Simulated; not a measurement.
# C2H8ClGaSe: one molecule under many settings

How do the results and run time of C2H8ClGaSe respond when the settings are drawn wide?

Program: an electronic-structure code, Gaussian basis. Level of theory: the settings change from run to run. These are calculated values, not measurements.

**1. The molecule**

The structure was relaxed beforehand with PBE0-D4 in a triple-zeta def2 set.

SMILES `[CH3][Ga-]([CH3])([Cl])[SeH2+]`, 13 atoms, charge 0, spin multiplicity 1.

Atoms are counted from 1 here; the program's logs count them from 0.

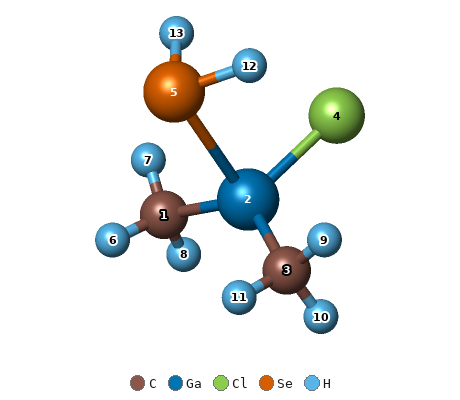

The geometry (colours as in the key); atoms are numbered from 1 in the order of the file.

**2. HSE06/ANO-RCC-VTZP**

Set apart from the defaults: D3(BJ) dispersion.

The input, in.yaml:

```yaml
crystal:
  periodic: [false, false, false]
  atoms:
    - {symbol: C, position_ang: [-1.932996, 0.413385, 0.264469]}
    - {symbol: Ga, position_ang: [-0.187510, -0.219365, -0.384964]}
    - {symbol: C, position_ang: [0.839869, -1.811059, 0.144015]}
    - {symbol: Cl, position_ang: [0.267016, 0.458367, -2.438140]}
    - {symbol: Se, position_ang: [1.425581, 1.726597, 0.806400]}
    - {symbol: H, position_ang: [-1.999746, 0.364628, 1.353502]}
    - {symbol: H, position_ang: [-2.121208, 1.438376, -0.058920]}
    - {symbol: H, position_ang: [-2.724986, -0.215930, -0.149564]}
    - {symbol: H, position_ang: [1.863307, -1.757003, -0.230505]}
    - {symbol: H, position_ang: [0.375963, -2.702619, -0.285667]}
    - {symbol: H, position_ang: [0.862760, -1.933789, 1.229019]}
    - {symbol: H, position_ang: [2.494485, 1.448595, -0.160596]}
    - {symbol: H, position_ang: [0.858067, 2.755016, -0.074048]}
basis:
  gaussian: {orbitals: ANO-RCC-VTZP}
hamiltonian: {xc: {name: HSE06}, dispersion: d3bj}
```

Launch:

```
dft run in.yaml --threads 4 --pin off --events-out ev --progress --plain --max-ram 11315MiB
```

Output:

```text
Functional definition: HSE06
  name "HSE06"
  cite "Heyd, Scuseria & Ernzerhof, J. Chem. Phys. 118, 8207 (2003) doi:10.1063/1.1564060"
  cite "Krukau, Vydrov, Izmaylov & Scuseria, J. Chem. Phys. 125, 224106 (2006) doi:10.1063/1.2404663"
  cite "Heyd & Scuseria, J. Chem. Phys. 120, 7274 (2004) doi:10.1063/1.1668634"
  cite "Ernzerhof & Perdew, J. Chem. Phys. 109, 3313 (1998) doi:10.1063/1.476928"
  cite "Perdew, Burke & Ernzerhof, Phys. Rev. Lett. 77, 3865 (1996) doi:10.1103/PhysRevLett.77.3865"
  parent pbe
  parameter a = 0.25
  parameter omega = 0.11/bohr
  # The whole range is PBE's own exchange, as in plane waves. The composition of these papers is wPBEh.
  exchange = pbe_x - a*pbe_x_sr(omega) + a*exact_x_sr(omega)
  correlation = pbe_c
2278 factors; their error is unknown
158 factors; integrals over basis functions are off by at most 1.5e-6 eV
mean field evaluation 1: about -133751.9228 eV, gradient 7.7e1 eV
mean field evaluation 2: about -133742.5081 eV, gradient 9.6e1 eV
mean field evaluation 4: about -133764.8252 eV, gradient 5.3e0 eV
mean field evaluation 8: about -133764.8624 eV, gradient 8.0e-2 eV
mean field evaluation 16: about -133765.3628 eV, gradient 4.2e-5 eV
mean field -133765.36278875 eV, -4915.7864130673 hartree, gradient 4.2e-5 eV, S^2 0.000000; 0 other end points of the search recorded, 0 dependent functions left out
reference -133765.36285982 eV, -4915.7864156788 hartree; 51, 51 occupied and 241, 241 virtual orbitals, 2278 factors
Total energy: -133765.63067868 eV, -4915.7962578405 hartree
Relativity: scalar
```

Wall time 17 s (4 threads of Arm Neoverse V1, shared host); peak memory 1.4 GiB.

**3. SPW92/pcseg-2**

Set apart from the defaults: atoms shaken by 0.15 Å, density fitting with cc-pVTZ-jkfit, a grid of angular degree 47.

The input, in.yaml:

```yaml
crystal:
  periodic: [false, false, false]
  atoms:
    - {symbol: C, position_ang: [-1.961618, 0.410748, 0.343310]}
    - {symbol: Ga, position_ang: [-0.196891, -0.267882, -0.259229]}
    - {symbol: C, position_ang: [1.024144, -2.105433, -0.105652]}
    - {symbol: Cl, position_ang: [0.298016, 0.388021, -2.337444]}
    - {symbol: Se, position_ang: [1.411537, 1.666005, 1.046859]}
    - {symbol: H, position_ang: [-2.009233, 0.291325, 1.255669]}
    - {symbol: H, position_ang: [-2.225473, 1.493153, -0.132962]}
    - {symbol: H, position_ang: [-2.642534, -0.241703, -0.229964]}
    - {symbol: H, position_ang: [1.873023, -1.953850, -0.319601]}
    - {symbol: H, position_ang: [0.264754, -2.772525, -0.113472]}
    - {symbol: H, position_ang: [0.632114, -2.050277, 1.235158]}
    - {symbol: H, position_ang: [2.667653, 1.528977, 0.044798]}
    - {symbol: H, position_ang: [0.835570, 2.768939, -0.060758]}
basis:
  gaussian: {orbitals: pcseg-2, fitting: {mean_field: cc-pVTZ-jkfit}, final_grid: {core_spheres: 20, valence_spheres: 16, degree: 47}}
hamiltonian: {xc: {name: SPW92}}
output: {forces: true}
```

Launched as before.

Output, shortened:

```text
Functional definition: SPW92
  name "SPW92"
  cite "Dirac, Proc. Camb. Phil. Soc. 26, 376 (1930) doi:10.1017/S0305004100016108"
  cite "Slater, Phys. Rev. 81, 385 (1951) doi:10.1103/PhysRev.81.385"
  cite "Perdew & Wang, Phys. Rev. B 45, 13244 (1992) doi:10.1103/PhysRevB.45.13244"
[...]
933 factors; integrals over basis functions are off by at most 9.4e-1 eV
[...]
mean field -132219.57483656 eV, -4858.9797535970 hartree, gradient 5.7e-5 eV, S^2 0.000000; 0 other end points of the search recorded, 0 dependent functions left out
[...]
reference -132219.57489143 eV, -4858.9797556133 hartree; 51, 51 occupied and 241, 241 virtual orbitals, 933 factors
Total energy: -132219.57489143 eV, -4858.9797556133 hartree
Atom 0 at    -1.961618     0.410748     0.343310 Å, force     0.633033     2.605751   -11.130912 eV/Å
[...]
Atom 3 at     0.298016     0.388021    -2.337444 Å, force    -0.130837     0.196082     0.300352 eV/Å
Atom 4 at     1.411537     1.666005     1.046859 Å, force     0.582775     1.330934    -3.071026 eV/Å
Atom 5 at    -2.009233     0.291325     1.255669 Å, force    -1.031234    -0.800742     9.533224 eV/Å
Atom 6 at    -2.225473     1.493153    -0.132962 Å, force     0.906569    -2.183370     1.423472 eV/Å
Atom 7 at    -2.642534    -0.241703    -0.229964 Å, force    -0.117739    -0.155641     0.330392 eV/Å
Atom 8 at     1.873023    -1.953850    -0.319601 Å, force    11.992404     1.410551    -2.983837 eV/Å
Atom 9 at     0.264754    -2.772525    -0.113472 Å, force    -1.680408    -3.089190    -1.736998 eV/Å
Atom 10 at     0.632114    -2.050277     1.235158 Å, force     2.241610     0.125186    -2.852994 eV/Å
Atom 11 at     2.667653     1.528977     0.044798 Å, force    -1.503651     0.011704     1.258396 eV/Å
Atom 12 at     0.835570     2.768939    -0.060758 Å, force     0.711450    -1.628441     1.656794 eV/Å
Dipole moment:     0.080561     0.316440     0.724885 e Å
```

It took 4.4 s on 4 threads of Arm Neoverse V1, shared host.

Largest force 16.478 eV/Å, dipole 3.82 D.

**4. CAM-B3LYP/def2-TZVPP**

Set apart from the defaults: a grid of angular degree 11, D3(BJ) dispersion.

The input, in.yaml:

```yaml
crystal:
  periodic: [false, false, false]
  atoms:
    - {symbol: C, position_ang: [-1.932996, 0.413385, 0.264469]}
    - {symbol: Ga, position_ang: [-0.187510, -0.219365, -0.384964]}
    - {symbol: C, position_ang: [0.839869, -1.811059, 0.144015]}
    - {symbol: Cl, position_ang: [0.267016, 0.458367, -2.438140]}
    - {symbol: Se, position_ang: [1.425581, 1.726597, 0.806400]}
    - {symbol: H, position_ang: [-1.999746, 0.364628, 1.353502]}
    - {symbol: H, position_ang: [-2.121208, 1.438376, -0.058920]}
    - {symbol: H, position_ang: [-2.724986, -0.215930, -0.149564]}
    - {symbol: H, position_ang: [1.863307, -1.757003, -0.230505]}
    - {symbol: H, position_ang: [0.375963, -2.702619, -0.285667]}
    - {symbol: H, position_ang: [0.862760, -1.933789, 1.229019]}
    - {symbol: H, position_ang: [2.494485, 1.448595, -0.160596]}
    - {symbol: H, position_ang: [0.858067, 2.755016, -0.074048]}
basis:
  gaussian: {orbitals: def2-TZVPP, final_grid: {core_spheres: 5, valence_spheres: 4, degree: 11}}
hamiltonian: {xc: {name: CAM-B3LYP}, dispersion: d3bj}
output: {forces: true}
```

Same command.

Output, shortened:

```text
Functional definition: CAM-B3LYP
  name "CAM-B3LYP"
  cite "Yanai, Tew & Handy, Chem. Phys. Lett. 393, 51 (2004) doi:10.1016/j.cplett.2004.06.011"
  cite "Iikura, Tsuneda, Yanai & Hirao, J. Chem. Phys. 115, 3540 (2001) doi:10.1063/1.1383587"
  cite "Becke, Phys. Rev. A 38, 3098 (1988) doi:10.1103/PhysRevA.38.3098"
  cite "Lee, Yang & Parr, Phys. Rev. B 37, 785 (1988) doi:10.1103/PhysRevB.37.785"
  cite "Vosko, Wilk & Nusair, Can. J. Phys. 58, 1200 (1980) doi:10.1139/p80-159"
[...]
  # Exact exchange under (alpha + beta erf(omega r))/r, Becke's under what is left of 1/r.
[...]
1957 factors; their error is unknown
440 factors; integrals over basis functions are off by at most 9.8e-6 eV
[...]
mean field -132463.93587730 eV, -4867.9598562101 hartree, gradient 3.8e-5 eV, S^2 0.000000; 0 other end points of the search recorded, 0 dependent functions left out
[...]
Atom 3 at     0.267016     0.458367    -2.438140 Å, force    -0.005709     0.000195    -0.069728 eV/Å
Atom 4 at     1.425581     1.726597     0.806400 Å, force     0.143392     0.186430    -0.017176 eV/Å
Atom 5 at    -1.999746     0.364628     1.353502 Å, force    -0.039374     0.034663    -0.059140 eV/Å
Atom 6 at    -2.121208     1.438376    -0.058920 Å, force     0.018572    -0.053062     0.040937 eV/Å
Atom 7 at    -2.724986    -0.215930    -0.149564 Å, force     0.074475     0.077869     0.093023 eV/Å
Atom 8 at     1.863307    -1.757003    -0.230505 Å, force    -0.053736     0.005290     0.044093 eV/Å
Atom 9 at     0.375963    -2.702619    -0.285667 Å, force     0.064636     0.085216     0.093827 eV/Å
Atom 10 at     0.862760    -1.933789     1.229019 Å, force     0.039486    -0.028143    -0.062648 eV/Å
Atom 11 at     2.494485     1.448595    -0.160596 Å, force    -0.115010    -0.009557     0.066546 eV/Å
Atom 12 at     0.858067     2.755016    -0.074048 Å, force     0.025775    -0.114516     0.053670 eV/Å
Dipole moment:     0.213092     0.233345     0.636663 e Å
```

Wall time 13 s (4 threads of Arm Neoverse V1, shared host); peak memory 1.6 GiB.

Largest force 0.236 eV/Å, dipole 3.41 D.

**5. r2SCAN50/def2-TZVPD**

Set apart from the defaults: D4 dispersion, the search for lower states set to off.

in.yaml, as its differences from that of step 4:

```diff
@@ -17,4 +17,4 @@
 basis:
-  gaussian: {orbitals: def2-TZVPP, final_grid: {core_spheres: 5, valence_spheres: 4, degree: 11}}
-hamiltonian: {xc: {name: CAM-B3LYP}, dispersion: d3bj}
-output: {forces: true}
+  gaussian: {orbitals: def2-TZVPD}
+hamiltonian: {xc: {name: r2SCAN50}, dispersion: d4}
+scf: {lower_state_search: off}
```

Launched as before.

Output, shortened:

```text
Functional definition: r2SCAN50
  name "r2SCAN50"
  cite "Bursch, Neugebauer, Ehlert & Grimme, J. Chem. Phys. 156, 134105 (2022) doi:10.1063/5.0086040"
  cite "Furness, Kaplan, Ning, Perdew & Sun, J. Phys. Chem. Lett. 11, 8208 (2020) doi:10.1021/acs.jpclett.0c02405"
  cite "Furness, Kaplan, Ning, Perdew & Sun, J. Phys. Chem. Lett. 11, 9248 (2020) doi:10.1021/acs.jpclett.0c03077"
  parent r2scan
[...]
2143 factors; their error is unknown
[...]
mean field -132453.41971365 eV, -4867.5733943240 hartree, gradient 4.3e-6 eV, S^2 0.000000; 0 other end points of the search recorded, 0 dependent functions left out
reference -132453.41973016 eV, -4867.5733949309 hartree; 51, 51 occupied and 252, 252 virtual orbitals, 2143 factors
Total energy: -132453.54213679 eV, -4867.5778932917 hartree
Checks for a lower state left out: stability, starts, cluster_reference, orbital_swaps, neighbouring_geometries, increment
```

Run time: 11 s. Hardware: 4 threads of Arm Neoverse V1, shared host; peak memory 1.2 GiB.

**6. r2SCANh/def2-TZVP**

This run has charge -1, multiplicity 2, density fitting with def2-universal-jkfit.

in.yaml, as its differences from that of step 5:

```diff
@@ -17,4 +17,6 @@
 basis:
-  gaussian: {orbitals: def2-TZVPD}
-hamiltonian: {xc: {name: r2SCAN50}, dispersion: d4}
-scf: {lower_state_search: off}
+  gaussian: {orbitals: def2-TZVP, fitting: {mean_field: def2-universal-jkfit}}
+total_charge: -1
+magnetization: {spin_polarized: true, initial_magnetization: 1}
+hamiltonian: {xc: {name: r2SCANh}}
+output: {forces: true}
```

Same command.

Output, shortened:

```text
Functional definition: r2SCANh
  name "r2SCANh"
  cite "Bursch, Neugebauer, Ehlert & Grimme, J. Chem. Phys. 156, 134105 (2022) doi:10.1063/5.0086040"
  cite "Furness, Kaplan, Ning, Perdew & Sun, J. Phys. Chem. Lett. 11, 8208 (2020) doi:10.1021/acs.jpclett.0c02405"
  cite "Furness, Kaplan, Ning, Perdew & Sun, J. Phys. Chem. Lett. 11, 9248 (2020) doi:10.1021/acs.jpclett.0c03077"
  parent r2scan
[...]
954 factors; integrals over basis functions are off by at most 5.1e-1 eV
[...]
mean field -132454.03076615 eV, -4867.5958500892 hartree, gradient 1.0e-8 eV, S^2 0.755808; 9 other end points of the search recorded, 0 dependent functions left out
[...]
reference -132454.03078103 eV, -4867.5958506364 hartree; 52, 51 occupied and 191, 192 virtual orbitals, 954 factors
Total energy: -132454.03078103 eV, -4867.5958506364 hartree
[...]
Atom 3 at     0.267016     0.458367    -2.438140 Å, force    -0.178086    -0.200185    -0.445031 eV/Å
Atom 4 at     1.425581     1.726597     0.806400 Å, force    -1.323814    -2.284116     3.848643 eV/Å
Atom 5 at    -1.999746     0.364628     1.353502 Å, force     0.098200     0.025463    -0.067602 eV/Å
Atom 6 at    -2.121208     1.438376    -0.058920 Å, force     0.136003    -0.053235     0.022635 eV/Å
Atom 7 at    -2.724986    -0.215930    -0.149564 Å, force    -0.181854     0.002306     0.009748 eV/Å
Atom 8 at     1.863307    -1.757003    -0.230505 Å, force    -0.083175     0.119189     0.039858 eV/Å
Atom 9 at     0.375963    -2.702619    -0.285667 Å, force     0.032938    -0.191035    -0.008255 eV/Å
Atom 10 at     0.862760    -1.933789     1.229019 Å, force     0.007221     0.112066    -0.063767 eV/Å
Atom 11 at     2.494485     1.448595    -0.160596 Å, force     1.233202     0.294684    -1.929854 eV/Å
Atom 12 at     0.858067     2.755016    -0.074048 Å, force    -0.240127     1.594521    -2.052297 eV/Å
Dipole moment:    -0.465313    -0.589483     0.105541 e Å
```

Run time: 3.2 min. Hardware: 4 threads of Arm Neoverse V1, shared host; peak memory 1.3 GiB.

Largest force 4.667 eV/Å, ⟨S²⟩ 0.756.

(Part 1 of 2 ends here.)
